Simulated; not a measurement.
# BC: what a guessed cell relaxes into, part 3 of 3

The task: take a trial cell of BC to zero force and stress.

DFT PBE+D3(BJ), scalar-relativistic, plane waves, PAW. The steps go on from the part before.

**6. Final relaxation**

The end of the coarse run is made exact in the group found at a tolerance of 0.06 Å and reduced to its primitive cell.

input.yaml reads:

```yaml
crystal:
  lattice:
    - [2.7280252359, 0.0, 0.0]
    - [-1.364012618, 2.3625391565, 0.0]
    - [0.0, 0.0, 2.2953424595]
  atoms:
    - { symbol: B, position: [0.6666666667, 0.3333333333, 0.0] }
    - { symbol: C, position: [0.0, 0.0, 0.0] }
basis:
  ecutwfc: 420
kpoints:
  mp_grid: { grid: [24, 24, 24] }
hamiltonian:
  xc: pbe
  dispersion: d3bj
scf:
  occupations: { method: gaussian, width: 0.1 }
output:
  forces: true
  stress: true
  eigenvalues: true
  write_density: true
  write_potential: true
  elf: true
  volumetric_format: npy
relax:
  adjacent_minimum: "off"
  f_tol: 0.01
  max_steps: 80
  cell: { stress_tol: 0.05 }
```

Command:

```bash
> dft run input.yaml --threads 1 --pin off --max-ram 2560MiB --backend cpu --events-out ev --progress --plain --runs-dir out
```

The program printed:

```text
Warning: RAYON_NUM_THREADS=1 ignored (pool sized by the plan → 1); use --threads N
Engine: dft, x86_64-unknown-linux-gnu
Pseudopotentials: kind: paw
Pseudopotential: B, paw, valence charge 3, recommended cutoff 420 eV (normal), B.paw
Pseudopotential: C, paw, valence charge 4, recommended cutoff 420 eV (normal), C.paw
Functional definition: PBE
  parameter kappa = 0.804
  parameter beta = 0.06672455060314922
  exchange = pbe_x(kappa = kappa, mu = beta*pi^2/3)
  correlation = pbe_c(beta = beta)
Crystal: 2 atoms, lattice volume = 14.794 Å³
Basis set: ecut = 420 eV, 277 PW (Γ), exchange–correlation on 40×40×32 points (8 copies of the dense FFT grid, shifted against one another)
Bands: 8, of which v1, the nominal top of the filled ones, is band 4 counted from 1 (3 counted from 0)
Symmetry: 12 space group operations
Space group: P-6m2 (ITA 187), of the structure as read, at distance tolerance 2.5e-5 Å
k-points: 793 of 13824 (time reversal used)
Non-local potential: B, projectors of the file, l = 0: 2, l = 1: 2, l = 2: 1
Non-local potential: C, projectors of the file, l = 0: 2, l = 1: 2, l = 2: 1
PAW form: soft (Blöchl's): semilocal exchange-correlation on the pseudo side does not see the compensation charge
PAW one-centre angular grid: B, 110 points (default); XC on 64 Gauss nodes
PAW one-centre angular grid: C, 110 points (default); XC on 64 Gauss nodes
Initial density: superposition of atomic densities (neutral atoms: chi_scale 0, normalization atom), corrected by the library's trained network
Initial wavefunctions: pseudopotential atomic-orbital guess
Functional: x = pbe(κ = 0.804, μ = 0.2195149727645171), c = pbe(β = 0.06672455060314922)
SCF iter   1: F=—  HF=-406.294833 eV  |F-HF|=—  |Δ(HF+E_count)|=         —  Δρ=1.37e-2  dr2=2.26e-2  ethr=1.77e-3  ⟨swp⟩=4.5  Hψ=39476  notcnv=0
preconditioner: auto → none  [metal: Δε(μ)=0.017 eV  Ē_g=16.908 eV  σ=0.100 eV  W_gap=0.09  n_scr=0 (ndim 8)  ℏωp=25.5 eV  f_vac=0.000  D(μ)=0.32/eV (n_scr^D=0)]
SCF iter   2: F=—  HF=-406.287537 eV  |F-HF|=—  |Δ(HF+E_count)|=   7.30e-3  Δρ=4.78e-3  dr2=2.37e-3  ethr=3.23e-4  ⟨swp⟩=1.1  Hψ=12734  notcnv=0
SCF iter   3: F=—  HF=-406.286924 eV  |F-HF|=—  |Δ(HF+E_count)|=   6.13e-4  Δρ=1.39e-3  dr2=2.58e-4  ethr=3.38e-5  ⟨swp⟩=2.3  Hψ=8657  notcnv=0
SCF iter   4: F=—  HF=-406.286867 eV  |F-HF|=—  |Δ(HF+E_count)|=   5.66e-5  Δρ=3.01e-4  dr2=5.14e-6  ethr=3.68e-6  ⟨swp⟩=2.2  Hψ=8391  notcnv=0
SCF iter   5: F=—  HF=-406.286881 eV  |F-HF|=—  |Δ(HF+E_count)|=   1.32e-5  Δρ=3.06e-5  dr2=6.87e-8  ethr=7.34e-8  ⟨swp⟩=2.0  Hψ=8771  notcnv=0
SCF iter   6: F=-406.286881 eV  HF=-406.286881 eV  |F-HF|=1.05e-9  |Δ(HF+E_count)|=   1.91e-8  Δρ=4.42e-6  dr2=2.12e-9  ethr=9.81e-10  ⟨swp⟩=6.5  Hψ=35527  notcnv=0
SCF 1 converged in 6 iterations: F = -406.286881 eV  dr2 = 2.12e-9
relax step   1: F+E_penalty+E_count = -406.28688057 eV  Δ(F+E_penalty+E_count) = +0.000e0 eV  max|allowed force component| = 9.252e-17 eV/Å  Δτ_max = 0.0000 Å  P = +0.517 GPa  Ω = 14.794 Å³  (6 SCF iters, dr2 threshold 1.00e-7 eV, accepted)
Crystal: 2 atoms, lattice volume = 15.101 Å³
Initial density: handed on by an earlier stage of this run
Initial wavefunctions: those handed on with the density
iter 1 solved again at ethr=1.20e-5 eV; its pass at ethr=3.10e-3 eV (dr2=8.39e-4 eV) is discarded
SCF iter   1: F=—  HF=-406.301484 eV  |F-HF|=—  |Δ(HF+E_count)|=         —  Δρ=3.16e-3  dr2=8.04e-4  ethr=1.20e-5  ⟨swp⟩=1.8  Hψ=51539  notcnv=0
preconditioner: auto → none  [metal: Δε(μ)=0.011 eV  Ē_g=16.788 eV  σ=0.100 eV  W_gap=0.06  n_scr=0 (ndim 8)  ℏωp=25.3 eV  f_vac=0.000  D(μ)=0.34/eV (n_scr^D=0)]
SCF iter   2: F=—  HF=-406.301635 eV  |F-HF|=—  |Δ(HF+E_count)|=   1.51e-4  Δρ=1.56e-3  dr2=1.56e-4  ethr=1.15e-5  ⟨swp⟩=1.0  Hψ=6344  notcnv=0
SCF iter   3: F=—  HF=-406.301739 eV  |F-HF|=—  |Δ(HF+E_count)|=   1.04e-4  Δρ=1.83e-4  dr2=1.81e-6  ethr=2.22e-6  ⟨swp⟩=2.0  Hψ=9107  notcnv=0
SCF iter   4: F=—  HF=-406.301741 eV  |F-HF|=—  |Δ(HF+E_count)|=   1.99e-6  Δρ=5.11e-5  dr2=4.37e-7  ethr=2.86e-9  ⟨swp⟩=9.1  Hψ=42036  notcnv=0
SCF iter   5: F=-406.301741 eV  HF=-406.301741 eV  |F-HF|=3.68e-9  |Δ(HF+E_count)|=   1.18e-7  Δρ=8.63e-6  dr2=6.67e-9  ethr=2.86e-9  ⟨swp⟩=8.7  Hψ=39228  notcnv=0
SCF 2 converged in 5 iterations: F = -406.301741 eV  dr2 = 6.67e-9
relax step   2: F+E_penalty+E_count = -406.30174089 eV  Δ(F+E_penalty+E_count) = -1.486e-2 eV  max|allowed force component| = 3.007e-16 eV/Å  Δτ_max = 0.0000 Å  P = -0.777 GPa  Ω = 15.101 Å³  energy of the carried Pulay correction = -7.922e-4 eV  (5 SCF iters, dr2 threshold 2.00e-7 eV, accepted)
Crystal: 2 atoms, lattice volume = 15.148 Å³
iter 1 solved again at ethr=8.63e-7 eV; its pass at ethr=3.10e-3 eV (dr2=6.04e-5 eV) is discarded
SCF iter   1: F=—  HF=-406.303253 eV  |F-HF|=—  |Δ(HF+E_count)|=         —  Δρ=1.27e-3  dr2=8.42e-5  ethr=8.63e-7  ⟨swp⟩=2.1  Hψ=52082  notcnv=0
preconditioner: auto → none  [metal: Δε(μ)=0.013 eV  Ē_g=16.807 eV  σ=0.100 eV  W_gap=0.07  n_scr=0 (ndim 8)  ℏωp=25.2 eV  f_vac=0.000  D(μ)=0.35/eV (n_scr^D=0)]
SCF iter   2: F=—  HF=-406.303286 eV  |F-HF|=—  |Δ(HF+E_count)|=   3.30e-5  Δρ=6.09e-4  dr2=1.50e-5  ethr=8.63e-7  ⟨swp⟩=2.0  Hψ=8654  notcnv=0
SCF iter   3: F=—  HF=-406.303300 eV  |F-HF|=—  |Δ(HF+E_count)|=   1.37e-5  Δρ=1.63e-4  dr2=2.59e-6  ethr=2.15e-7  ⟨swp⟩=2.4  Hψ=9161  notcnv=0
SCF iter   4: F=-406.303300 eV  HF=-406.303300 eV  |F-HF|=2.80e-8  |Δ(HF+E_count)|=   1.67e-7  Δρ=2.22e-5  dr2=4.08e-8  ethr=2.86e-9  ⟨swp⟩=5.9  Hψ=31583  notcnv=0
SCF 3 converged in 4 iterations: F = -406.303300 eV  dr2 = 4.08e-8
relax step   3: F+E_penalty+E_count = -406.30330018 eV  Δ(F+E_penalty+E_count) = -1.559e-3 eV  max|allowed force component| = 1.804e-16 eV/Å  Δτ_max = 0.0000 Å  P = +0.343 GPa  Ω = 15.148 Å³  energy of the carried Pulay correction = -8.574e-4 eV  (4 SCF iters, dr2 threshold 2.00e-7 eV, accepted)
Crystal: 2 atoms, lattice volume = 15.174 Å³
iter 1 solved again at ethr=2.39e-7 eV; its pass at ethr=3.10e-3 eV (dr2=1.67e-5 eV) is discarded
SCF iter   1: F=—  HF=-406.303247 eV  |F-HF|=—  |Δ(HF+E_count)|=         —  Δρ=3.26e-4  dr2=1.61e-5  ethr=2.39e-7  ⟨swp⟩=1.0  Hψ=45975  notcnv=0
preconditioner: auto → none  [metal: Δε(μ)=0.013 eV  Ē_g=16.789 eV  σ=0.100 eV  W_gap=0.07  n_scr=0 (ndim 8)  ℏωp=25.2 eV  f_vac=0.000  D(μ)=0.35/eV (n_scr^D=0)]
SCF iter   2: F=—  HF=-406.303250 eV  |F-HF|=—  |Δ(HF+E_count)|=   2.78e-6  Δρ=1.04e-4  dr2=1.55e-6  ethr=2.30e-7  ⟨swp⟩=2.0  Hψ=8954  notcnv=0
SCF iter   3: F=-406.303250 eV  HF=-406.303250 eV  |F-HF|=3.03e-8  |Δ(HF+E_count)|=   1.56e-7  Δρ=3.03e-5  dr2=1.20e-7  ethr=2.86e-9  ⟨swp⟩=8.8  Hψ=41280  notcnv=0
SCF 4 converged in 3 iterations: F = -406.303250 eV  dr2 = 1.20e-7
relax step   4: F+E_penalty+E_count = -406.30324988 eV  Δ(F+E_penalty+E_count) = +5.031e-5 eV  max|allowed force component| = 1.480e-16 eV/Å  Δτ_max = 0.0000 Å  P = +0.001 GPa  Ω = 15.174 Å³  energy of the carried Pulay correction = -9.334e-4 eV  (3 SCF iters, dr2 threshold 2.00e-7 eV, accepted)
Initial wavefunctions: pseudopotential atomic-orbital guess (no wavefunctions were taken with the density)
iter 1 solved again at ethr=6.39e-8 eV; its pass at ethr=3.10e-3 eV (dr2=4.47e-6 eV) is discarded
SCF iter   1: F=—  HF=-406.304629 eV  |F-HF|=—  |Δ(HF+E_count)|=         —  Δρ=1.97e-4  dr2=7.25e-7  ethr=6.39e-8  ⟨swp⟩=3.1  Hψ=58485  notcnv=0
preconditioner: auto → none  [metal: Δε(μ)=0.013 eV  Ē_g=16.789 eV  σ=0.100 eV  W_gap=0.08  n_scr=0 (ndim 8)  ℏωp=25.2 eV  f_vac=0.000  D(μ)=0.35/eV (n_scr^D=0)]
SCF iter   2: F=—  HF=-406.304640 eV  |F-HF|=—  |Δ(HF+E_count)|=   1.08e-5  Δρ=1.01e-4  dr2=1.84e-7  ethr=1.04e-8  ⟨swp⟩=2.5  Hψ=9171  notcnv=0
SCF iter   3: F=—  HF=-406.304641 eV  |F-HF|=—  |Δ(HF+E_count)|=   1.34e-6  Δρ=3.61e-6  dr2=6.24e-10  ethr=2.63e-9  ⟨swp⟩=2.0  Hψ=9064  notcnv=0
SCF iter   4: F=—  HF=-406.304641 eV  |F-HF|=—  |Δ(HF+E_count)|=   1.06e-9  Δρ=1.07e-6  dr2=1.58e-10  ethr=1.00e-12  ⟨swp⟩=6.0  Hψ=22650  notcnv=0
SCF iter   5: F=-406.304641 eV  HF=-406.304641 eV  |F-HF|=5.46e-12  |Δ(HF+E_count)|=  1.87e-11  Δρ=2.91e-7  dr2=3.57e-12  ethr=1.00e-12  ⟨swp⟩=3.7  Hψ=24834  notcnv=0
SCF 5 converged in 5 iterations: F = -406.304641 eV  dr2 = 3.57e-12
relax step   5: F+E_penalty+E_count = -406.30464135 eV  Δ(F+E_penalty+E_count) = -1.391e-3 eV  max|allowed force component| = 1.110e-16 eV/Å  Δτ_max = 0.0000 Å  P = +0.121 GPa  Ω = 15.174 Å³  stress off target by 3.12e-1 GPa  SCF on the basis re-selected at this cell (its energy is not comparable with the rows above)  (5 SCF iters)
basis re-selected at this cell: Δ(F+E_penalty+E_count) = -1.391e-3 eV, ΔP = +0.120 GPa vs the last step (what re-selecting the basis moved, of the pressure what is left beyond the Pulay correction that the steps carried, after the strain that the cell walked since its last selection, with what the two solves' SCF thresholds leave and, on support functions, any second-order correction that the steps lacked; it is no measure of the basis error at this ecutwfc). This SCF's stress stands 3.12e-1 GPa from its target on what of the cell is left free (relax.cell.stress_tol is 5.00e-2 GPa) and its largest allowed force component is 1.11e-16 eV/Å (relax.f_tol is 1.00e-2 eV/Å): not within both, so this SCF does not close the relaxation
Crystal: 2 atoms, lattice volume = 15.193 Å³
iter 1 solved again at ethr=7.89e-8 eV; its pass at ethr=3.10e-3 eV (dr2=5.52e-6 eV) is discarded
SCF iter   1: F=—  HF=-406.304603 eV  |F-HF|=—  |Δ(HF+E_count)|=         —  Δρ=1.96e-4  dr2=4.91e-6  ethr=7.89e-8  ⟨swp⟩=2.2  Hψ=49098  notcnv=0
preconditioner: auto → none  [metal: Δε(μ)=0.014 eV  Ē_g=16.781 eV  σ=0.100 eV  W_gap=0.08  n_scr=0 (ndim 8)  ℏωp=25.2 eV  f_vac=0.000  D(μ)=0.35/eV (n_scr^D=0)]
SCF iter   2: F=—  HF=-406.304609 eV  |F-HF|=—  |Δ(HF+E_count)|=   6.38e-6  Δρ=7.94e-5  dr2=6.18e-7  ethr=7.01e-8  ⟨swp⟩=2.0  Hψ=9038  notcnv=0
SCF iter   3: F=-406.304609 eV  HF=-406.304609 eV  |F-HF|=2.86e-9  |Δ(HF+E_count)|=   1.49e-7  Δρ=2.28e-5  dr2=4.76e-8  ethr=2.86e-9  ⟨swp⟩=8.8  Hψ=41930  notcnv=0
SCF 6 converged in 3 iterations: F = -406.304609 eV  dr2 = 4.76e-8
relax step   6: F+E_penalty+E_count = -406.30460936 eV  Δ(F+E_penalty+E_count) = +3.199e-5 eV  max|allowed force component| = 1.018e-16 eV/Å  Δτ_max = 0.0000 Å  P = +0.005 GPa  Ω = 15.193 Å³  energy of the carried Pulay correction = -5.111e-5 eV  (3 SCF iters, dr2 threshold 2.00e-7 eV, accepted)
iter 1 solved again at ethr=6.14e-8 eV; its pass at ethr=3.10e-3 eV (dr2=4.30e-6 eV) is discarded
SCF iter   1: F=—  HF=-406.304653 eV  |F-HF|=—  |Δ(HF+E_count)|=         —  Δρ=2.33e-5  dr2=4.42e-8  ethr=6.14e-8  ⟨swp⟩=3.1  Hψ=58579  notcnv=0
preconditioner: auto → none  [metal: Δε(μ)=0.015 eV  Ē_g=16.781 eV  σ=0.100 eV  W_gap=0.08  n_scr=0 (ndim 8)  ℏωp=25.2 eV  f_vac=0.000  D(μ)=0.35/eV (n_scr^D=0)]
SCF iter   2: F=—  HF=-406.304660 eV  |F-HF|=—  |Δ(HF+E_count)|=   6.89e-6  Δρ=1.11e-5  dr2=6.02e-9  ethr=6.31e-10  ⟨swp⟩=2.1  Hψ=9016  notcnv=0
SCF iter   3: F=—  HF=-406.304660 eV  |F-HF|=—  |Δ(HF+E_count)|=   6.14e-9  Δρ=5.32e-6  dr2=1.36e-9  ethr=8.60e-11  ⟨swp⟩=2.0  Hψ=8375  notcnv=0
SCF iter   4: F=-406.304660 eV  HF=-406.304660 eV  |F-HF|=2.10e-12  |Δ(HF+E_count)|=   2.22e-9  Δρ=1.65e-7  dr2=1.63e-12  ethr=1.00e-12  ⟨swp⟩=4.2  Hψ=26868  notcnv=0
SCF 7 converged in 4 iterations: F = -406.304660 eV  dr2 = 1.63e-12
relax step   7: F+E_penalty+E_count = -406.30466018 eV  Δ(F+E_penalty+E_count) = -5.082e-5 eV  max|allowed force component| = 6.476e-17 eV/Å  Δτ_max = 0.0000 Å  P = +0.007 GPa  Ω = 15.193 Å³  stress off target by 1.58e-2 GPa  SCF on the basis re-selected at this cell (its energy is not comparable with the rows above)  (4 SCF iters)
basis re-selected at this cell: Δ(F+E_penalty+E_count) = -5.082e-5 eV, ΔP = +0.002 GPa vs the last step (what re-selecting the basis moved, of the pressure what is left beyond the Pulay correction that the steps carried, after the strain that the cell walked since its last selection, with what the two solves' SCF thresholds leave and, on support functions, any second-order correction that the steps lacked; it is no measure of the basis error at this ecutwfc). This SCF's stress stands 1.58e-2 GPa from its target on what of the cell is left free (relax.cell.stress_tol is 5.00e-2 GPa) and its largest allowed force component is 6.48e-17 eV/Å (relax.f_tol is 1.00e-2 eV/Å): within both
SCF converged after 4 iterations
Free energy (F): -406.304660 eV
Harris-Foulkes:  -406.304660 eV  (|F-HF|=2.10e-12)
Internal energy: -406.302893 eV  (E = F + TS)
E sigma→0 (E₀):  -406.303776 eV
Entropy (-TS):   -0.001768 eV (-0.884 meV/atom)
Fermi energy:    7.743756 eV
--- Per-component energies (eV) ---
  E_band       = 11.548796
  E_kinetic    = 136.547565
  E_local      = -113.222893  (includes V_loc(G=0)·N_el)
  E_nonlocal   = 39.885742
  E_hartree    = 27.160692
  E_xc         = -79.714553
  E_vxc        = -96.990833  (∫ρ·V_xc dr)
  E_paw        = -177.579655  (= ΣΔE_a)
  E_vpaw       = -8.992166  (= ΣTr[D̂ρ^β])
  E_aug_tail   = 0.000004  (compensation charges beyond the density's cutoff)
  E_ewald      = -238.968471
  E_disp       = -0.411322  (pairwise vdW)
  E_smearing   = -0.001768  (= −TS)
  E_closure    = 0.000000  (closes the sum)
  Σ components = -406.304660   (vs F -406.304660, Δ=0.00e0)
--- Forces (eV/Å), atoms counted from 1 ---
  atom   1  B     -0.00000000    -0.00000000     0.00000000
  atom   2  C     -0.00000000     0.00000000     0.00000000
  max |Σ_I F_I| component: 1.11e-16 eV/Å
--- Stress (GPa, compression-positive) ---
        0.002215      -0.000000       0.000000
       -0.000000       0.002215       0.000000
        0.000000       0.000000       0.015832
  P = ⅓ Tr σ = 0.0068 GPa (0.068 kbar)
--- Band table (eV; the first three rows and the last of 793) ---
  k-point 0: bands = ["-7.8668", "7.3048", "7.3048", "9.9403", "16.7669", "16.7669", "17.0837", "22.5546"]
  k-point 1: bands = ["-7.8318", "7.3223", "7.3223", "9.6955", "16.7935", "16.7935", "17.1269", "22.7790"]
  k-point 2: bands = ["-7.7272", "7.3733", "7.3733", "9.0328", "16.8720", "16.8720", "17.2160", "23.1063"]
  k-point 792: bands = ["-0.5219", "2.7227", "2.9267", "5.6940", "7.5542", "16.1062", "24.8448", "24.9336"]
--- Relaxed structure (5 steps of the walk, 5 accepted, 2 SCFs on fresh bases) ---
  F+E_penalty+E_count = -406.30466018 eV   max|allowed force component| = 6.476e-17 eV/Å   (the final SCF, on the basis selected at the relaxed cell)
  cell:  # Å, volume = 15.1925 Å³
    - [2.7140293803220352, 2.871938076743457e-11, 0.0]
    - [-1.3570146901858893, 2.3504183899618605, 0.0]
    - [0.0, 0.0, 2.381607350387875]
  atoms:
    - { symbol: B, position: [0.6666666666666667, 0.33333333333333326, 0.0] }
    - { symbol: C, position: [-3.7007434155248937e-17, -6.793291096388201e-35, 0.0] }
```

It took 2.7 min on 1 thread of Intel Xeon at 2.50GHz (Skylake/Cascade Lake), shared host; peak memory 0.49 GiB.

The steps of the relaxation:

| step | E - E(step 1) (eV/cell) | largest force component (eV/Å) | pressure (GPa) | volume (Å³) |
| --- | --- | --- | --- | --- |
| 1 | 0.0000 | 0.0000 | 0.52 | 14.79 |
| 2 | -0.0149 | 0.0000 | -0.78 | 15.10 |
| 3 | -0.0164 | 0.0000 | 0.34 | 15.15 |
| 4 | -0.0164 | 0.0000 | 0.00 | 15.17 |
| 5 | -0.0178 | 0.0000 | 0.12 | 15.17 |
| 6 | -0.0177 | 0.0000 | 0.01 | 15.19 |
| 7 | -0.0178 | 0.0000 | 0.01 | 15.19 |

Step 1 is the start. Steps 5, 7 each repeat the geometry before them on a plane-wave basis chosen anew, so the energy can jump there without any move.

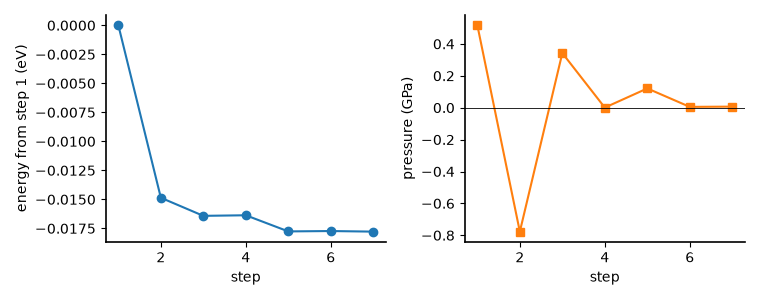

Energy and pressure along the relaxation.

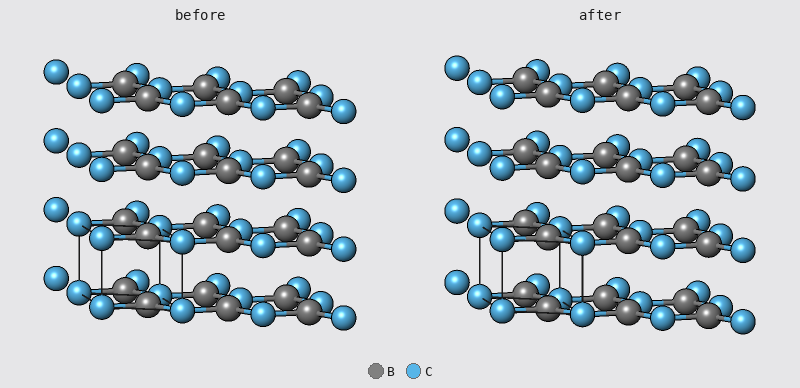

The structure before (left) and after (right) the relaxation, drawn at the same scale.

|  | before | after | change |
| --- | --- | --- | --- |
| a (Å) | 2.728 | 2.714 | -0.5 % |
| b (Å) | 2.728 | 2.714 | -0.5 % |
| c (Å) | 2.295 | 2.382 | +3.8 % |
| volume (Å³/atom) | 7.40 | 7.60 | +2.7 % |
| shortest distance (Å) | 1.575 | 1.567 | -0.5 % |
| space group (0.01 Å) | P-6m2 | P-6m2 | same |

The run keeps the 12 symmetry operations of the start, so it could not have lowered the symmetry.

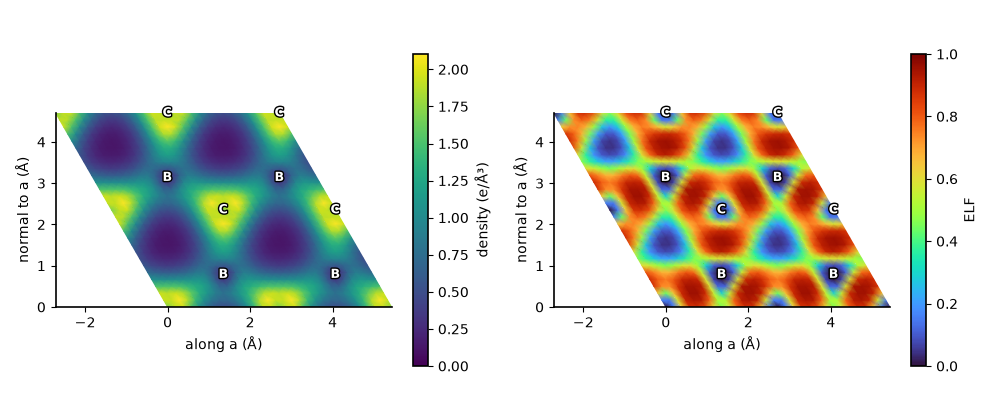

Density (left) and ELF (right) in a lattice plane of the grid's cell (edges 2.71 and 2.71 Å, at 0.000 of the third edge), which holds B and C. Only atoms in the plane are labelled. Both are smooth fields of the valence electrons: close to the nuclei they are not physical.

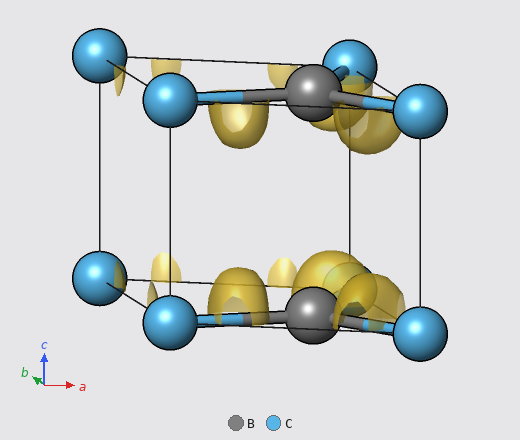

Surface of ELF = 0.85, drawn in one cell.

Maxima of ELF outside the ion cores: 0.96 on the B–C line, 0.7 Å from B.

**7. Results**

This closing draws on all 3 parts. Changes of volume or cell count from the first structure of part 1.

```
                              quantity                                                                       value
symmetry at the end (tolerance 0.05 Å)                                                 space group P-6m2 (No. 187)
                     conventional cell  a = 2.714 Å, b = 2.714 Å, c = 2.382 Å, α = 90.00°, β = 90.00°, γ = 120.00°
                                volume                                                                7.60 Å³/atom
              energy over the elements                                                               +0.45 eV/atom
                       gap on the mesh                                                                none (metal)
```

**Reading.** The space group P-6m2 (No. 187) is kept, and the volume per atom shrinks by 34.4 % from the first guess. The formation energy is positive, so the separate elements lie lower. No finished test with a distortion of lower symmetry is shown, so the end may be a saddle point. Other magnetic orders were not searched.
